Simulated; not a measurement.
CH$_{4}$AlBS: geometry relaxation (part 1 of 2)

System: CH$_{4}$AlBS.
Method: RKS PBE-D4/def2-SVP.

Figures and captions count atoms from 1; the log counts them from 0 in places.

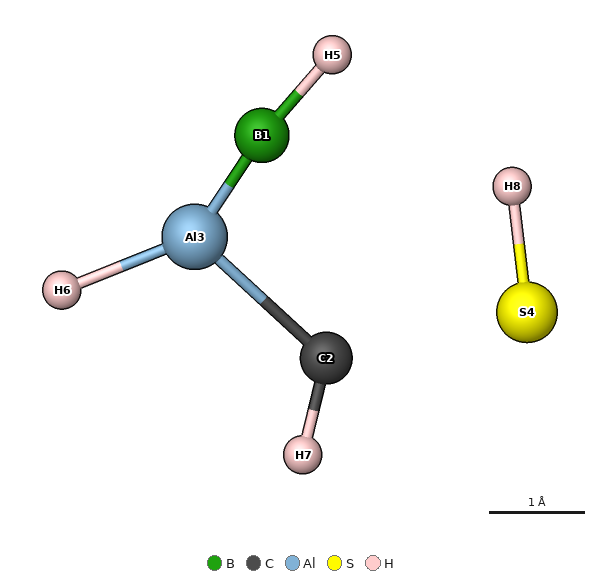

The starting structure (ball-and-stick view, seen at a tilt; atoms are numbered from 1 in the order of the input). Sticks mark near contacts.

The input
```yaml
crystal:
  periodic: [false, false, false]
  atoms:
    - {symbol: B, position_ang: [-0.618745, 1.186061, -0.740165]}
    - {symbol: C, position_ang: [0.660806, -0.556947, 0.679120]}
    - {symbol: Al, position_ang: [0.008687, 1.253368, 0.456721]}
    - {symbol: S, position_ang: [-0.009451, -2.286291, -0.490583]}
    - {symbol: H, position_ang: [-1.137338, 0.975927, -1.774095]}
    - {symbol: H, position_ang: [0.470098, 2.209692, 1.544353]}
    - {symbol: H, position_ang: [1.400768, -0.760836, 1.410206]}
    - {symbol: H, position_ang: [-1.002286, -1.643449, -1.126709]}
basis:
  gaussian: {orbitals: def2-SVP}
hamiltonian: {xc: pbe, dispersion: d4}
relax: {f_tol: 0.03, max_steps: 250}
```

Machine: 2 threads of Arm Neoverse V1, 95 GiB of memory available, shared host.

Launch command:
```bash
dft run in.yaml --threads 2 --pin off --events-out ev --progress --plain --max-ram 4352MiB
```

Output
```
Functional definition: PBE
  name "PBE"
  cite "Perdew, Burke & Ernzerhof, Phys. Rev. Lett. 77, 3865 (1996) doi:10.1103/PhysRevLett.77.3865"
  parent pbe
  parameter kappa = 0.804
  parameter beta = 0.06672455060314922
  exchange = pbe_x(kappa = kappa, mu = beta*pi^2/3)
  correlation = pbe_c(beta = beta)
942 factors; their error is unknown
mean field evaluation 1: about -19140.0429 eV, gradient 9.0e1 eV
mean field evaluation 2: about -18791.8653 eV, gradient 2.9e2 eV
mean field evaluation 4: about -19173.5301 eV, gradient 3.9e1 eV
mean field evaluation 8: about -19179.0297 eV, gradient 3.4e0 eV
mean field evaluation 16: about -19179.0183 eV, gradient 2.0e-3 eV
mean field -19179.01828291 eV, -704.8159218914 hartree, gradient 1.8e-5 eV, S^2 0.000000; 1 other end points of the search recorded, 0 dependent functions left out
the calculation of the forces begins
reference -19179.01831869 eV, -704.8159232063 hartree; 22, 22 occupied and 62, 62 virtual orbitals, 942 factors
relax step   1: F+E_penalty+E_count = -19179.21103706 eV  Δ(F+E_penalty+E_count) = +0.000e0 eV  max|allowed force component| = 3.224e1 eV/Å  Δτ_max = 0.0000 Å  (90 SCF iters, accepted)
these checks for a lower state are left out or cut short: starts, cluster_reference, orbital_swaps, neighbouring_geometries, increment
942 factors; their error is unknown
mean field evaluation 32: about -19184.8593 eV, gradient 1.8e1 eV
mean field -19185.41707928 eV, -705.0510733206 hartree, gradient 1.1e-5 eV, S^2 0.000000; 1 other end points of the search recorded, 0 dependent functions left out
[... from here on the field's lines of each further geometry are left out, up to the last ...]
relax step   2: F+E_penalty+E_count = -19185.61226652 eV  Δ(F+E_penalty+E_count) = -6.401e0 eV  max|allowed force component| = 1.460e1 eV/Å  Δτ_max = 0.1950 Å  (82 SCF iters, accepted)
relax step   3: F+E_penalty+E_count = -19188.07284734 eV  Δ(F+E_penalty+E_count) = -2.461e0 eV  max|allowed force component| = 4.105e0 eV/Å  Δτ_max = 0.1949 Å  (74 SCF iters, accepted)
relax step   4: F+E_penalty+E_count = -19188.66316303 eV  Δ(F+E_penalty+E_count) = -5.903e-1 eV  max|allowed force component| = 9.110e-1 eV/Å  Δτ_max = 0.1926 Å  (63 SCF iters, accepted)
relax step   5: F+E_penalty+E_count = -19188.76493522 eV  Δ(F+E_penalty+E_count) = -1.018e-1 eV  max|allowed force component| = 4.259e-1 eV/Å  Δτ_max = 0.2000 Å  (31 SCF iters, accepted)
relax step   6: F+E_penalty+E_count = -19188.93886521 eV  Δ(F+E_penalty+E_count) = -1.739e-1 eV  max|allowed force component| = 8.093e-1 eV/Å  Δτ_max = 0.1956 Å  (36 SCF iters, accepted)
relax step   7: F+E_penalty+E_count = -19189.34694621 eV  Δ(F+E_penalty+E_count) = -4.081e-1 eV  max|allowed force component| = 1.132e0 eV/Å  Δτ_max = 0.1907 Å  (35 SCF iters, accepted)
relax step   8: F+E_penalty+E_count = -19189.85446478 eV  Δ(F+E_penalty+E_count) = -5.075e-1 eV  max|allowed force component| = 8.819e-1 eV/Å  Δτ_max = 0.1949 Å  (36 SCF iters, accepted)
relax step   9: F+E_penalty+E_count = -19189.93962401 eV  Δ(F+E_penalty+E_count) = -8.516e-2 eV  max|allowed force component| = 3.305e0 eV/Å  Δτ_max = 0.1949 Å  (34 SCF iters, accepted)
relax step  10: F+E_penalty+E_count = -19190.44805989 eV  Δ(F+E_penalty+E_count) = -5.084e-1 eV  max|allowed force component| = 9.506e-1 eV/Å  Δτ_max = 0.1945 Å  (30 SCF iters, accepted)
relax step  11: F+E_penalty+E_count = -19190.77360166 eV  Δ(F+E_penalty+E_count) = -3.255e-1 eV  max|allowed force component| = 6.422e-1 eV/Å  Δτ_max = 0.1958 Å  (35 SCF iters, accepted)
relax step  12: F+E_penalty+E_count = -19190.93850876 eV  Δ(F+E_penalty+E_count) = -1.649e-1 eV  max|allowed force component| = 4.656e-1 eV/Å  Δτ_max = 0.1949 Å  (35 SCF iters, accepted)
relax step  13: F+E_penalty+E_count = -19191.02222564 eV  Δ(F+E_penalty+E_count) = -8.372e-2 eV  max|allowed force component| = 4.464e-1 eV/Å  Δτ_max = 0.1998 Å  (30 SCF iters, accepted)
relax step  14: F+E_penalty+E_count = -19191.06642929 eV  Δ(F+E_penalty+E_count) = -4.420e-2 eV  max|allowed force component| = 5.521e-1 eV/Å  Δτ_max = 0.1949 Å  (30 SCF iters, accepted)
relax step  15: F+E_penalty+E_count = -19191.11180574 eV  Δ(F+E_penalty+E_count) = -4.538e-2 eV  max|allowed force component| = 1.099e-1 eV/Å  Δτ_max = 0.2000 Å  (29 SCF iters, accepted)
relax step  16: F+E_penalty+E_count = -19191.12096017 eV  Δ(F+E_penalty+E_count) = -9.154e-3 eV  max|allowed force component| = 2.335e-1 eV/Å  Δτ_max = 0.1759 Å  (29 SCF iters, accepted)
relax step  17: F+E_penalty+E_count = -19191.11619488 eV  Δ(F+E_penalty+E_count) = +4.765e-3 eV  max|allowed force component| = 3.927e-1 eV/Å  Δτ_max = 0.0302 Å  (30 SCF iters, rejected (line search))
relax step  18: F+E_penalty+E_count = -19191.12351772 eV  Δ(F+E_penalty+E_count) = -2.558e-3 eV  max|allowed force component| = 5.825e-2 eV/Å  Δτ_max = 0.0151 Å  (30 SCF iters, accepted)
the calculation of the forces begins
reference -19190.95077432 eV, -705.2544328627 hartree; 22, 22 occupied and 62, 62 virtual orbitals, 942 factors
relax step  19: F+E_penalty+E_count = -19191.12377102 eV  Δ(F+E_penalty+E_count) = -2.533e-4 eV  max|allowed force component| = 1.026e-2 eV/Å  Δτ_max = 0.0072 Å  (31 SCF iters, accepted)
942 factors; their error is unknown
mean field evaluation 192: about -19189.4059 eV, gradient 1.8e1 eV
```

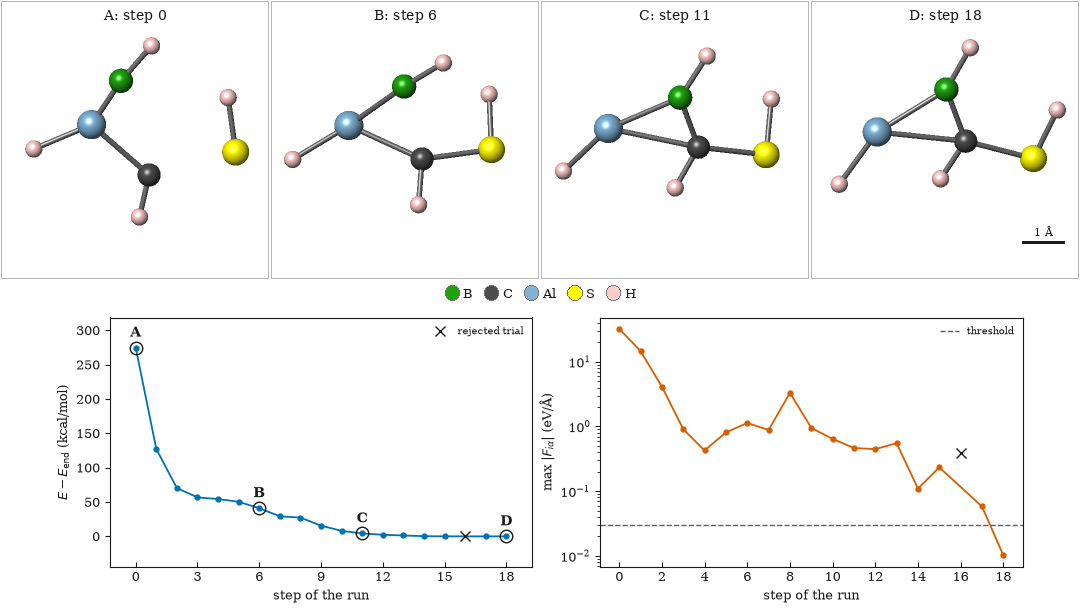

Frames of the relaxation (ball-and-stick view, seen at a tilt) above the curves, on which the letters mark them (the first geometry is step 0 here and step 1 in the log).

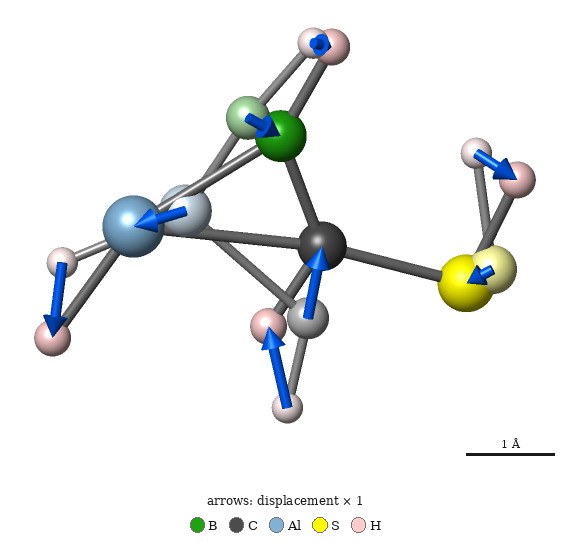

Start (faint) and end (solid) with the displacements as blue arrows, at true length (ball-and-stick view, seen at a tilt). The two geometries are laid on each other by the best rigid fit. The atom that moves furthest after the best rigid fit is H7 (0.95 Å). By element the largest moves are H 0.95 Å, C 0.85 Å, Al 0.64 Å, B 0.47 Å, S 0.34 Å. Among the contacts that change: B1–C2 2.586 → 1.483 Å, B1–Al3 1.353 → 1.967 Å, C2–S4 2.193 → 1.780 Å, C2–Al3 1.937 → 2.229 Å. New bonds form: B1–C2 (2.59 → 1.48 Å). Among the angles that change: B1–Al3–C2 102.2° → 40.8°, Al3–C2–H7 119.6° → 67.7°, Al3–B1–H5 172.5° → 149.0°. The energy falls by 274.7 kcal/mol in 18 geometry steps. Largest force component: 32 eV/Å at the start, 0.01 eV/Å at the end. The line search rejected the trial step at point 16 (counted from 0) and went back. (Atoms are counted from 1 in the order of the input.)

```
mean field -19190.95073910 eV, -705.2544315683 hartree, gradient 1.6e-5 eV, S^2 0.000000; 1 other end points of the search recorded, 0 dependent functions left out
the calculation of the forces begins
reference -19190.95077432 eV, -705.2544328627 hartree; 22, 22 occupied and 62, 62 virtual orbitals, 942 factors
Total energy: -19191.12380624 eV, -705.2607916686 hartree
Atom 0 at    -0.469301     0.716753    -0.767206 Å, force     0.004593     0.010255     0.006467 eV/Å
Atom 1 at     0.052043    -0.358868     0.110820 Å, force    -0.007179     0.002205    -0.009637 eV/Å
Atom 2 at     0.284917     1.775422     0.709072 Å, force    -0.001907    -0.009585    -0.006498 eV/Å
Atom 3 at    -0.007544    -2.120638    -0.138328 Å, force     0.002346    -0.008587     0.005255 eV/Å
Atom 4 at    -1.041525     0.683948    -1.828800 Å, force    -0.002784    -0.000882    -0.002256 eV/Å
Atom 5 at     1.034661     2.001900     2.107596 Å, force     0.000430     0.000659     0.002155 eV/Å
Atom 6 at     0.581137    -0.247572     1.098261 Å, force     0.002473     0.001077     0.003097 eV/Å
Atom 7 at    -0.661849    -2.073420    -1.332566 Å, force     0.002028     0.004859     0.001416 eV/Å
Dipole moment:     0.076188     0.231441     0.160850 e Å
```

Trajectory as extended XYZ (Å, eV, eV/Å), 19 frames, from step=1 to step=19
```
8
Properties=species:S:1:pos:R:3:forces:R:3 step=1 energy=-19179.21104
B    -0.6187    1.1861   -0.7402  -16.6769  -2.4184 -32.0011
C     0.6608   -0.5569    0.6791   -3.3152  -1.4871  -4.0670
Al    0.0087    1.2534    0.4567   16.6602   1.9804  32.2439
S    -0.0095   -2.2863   -0.4906    1.8618   2.1765   2.3856
H    -1.1373    0.9759   -1.7741   -0.1415  -0.4091  -0.6530
H     0.4701    2.2097    1.5444    0.5814   0.7317   1.1132
H     1.4008   -0.7608    1.4102    1.3691  -1.0576   1.0792
H    -1.0023   -1.6434   -1.1267   -0.3389   0.4836  -0.1008
8
Properties=species:S:1:pos:R:3:forces:R:3 step=2 energy=-19185.61227
B    -0.6770    1.1717   -0.8386   -6.9939  -1.1887 -13.8845
C     0.5794   -0.5880    0.6042   -1.3145  -1.9723  -2.1105
Al    0.0240    1.2636    0.5445    7.2052   1.2536  14.5982
S     0.0772   -2.1599   -0.3701    0.8336   2.1406   1.5238
H    -1.1714    0.9333   -1.8830   -0.1784  -0.3214  -0.6361
H     0.5312    2.2465    1.6482    0.2449   0.2573   0.4378
H     1.3665   -0.8800    1.3250    0.1446  -0.2100   0.0001
H    -0.9574   -1.6098   -1.0714    0.0585   0.0409   0.0711
8
Properties=species:S:1:pos:R:3:forces:R:3 step=3 energy=-19188.07285
B    -0.6982    1.1269   -0.9222   -1.8280  -0.0756  -3.8444
C     0.5201   -0.6384    0.5163    0.6712   2.7799   1.4667
Al    0.0345    1.2586    0.6897    1.8146   0.1959   4.1048
S     0.1157   -1.9989   -0.2672   -0.9261  -2.7461  -1.5811
H    -1.1765    0.8572   -1.9834   -0.0136  -0.3029  -0.3876
H     0.5868    2.2809    1.7465    0.1709   0.0606   0.2827
H     1.3422   -0.9078    1.2328   -0.1112   0.1197  -0.2533
H    -0.9521   -1.6010   -1.0536    0.2222  -0.0314   0.2122
```

Timing: the run behind this (8 atoms in its input) took 39 s on 2 threads of Arm Neoverse V1. The machine was shared with other jobs. The program was a development build.
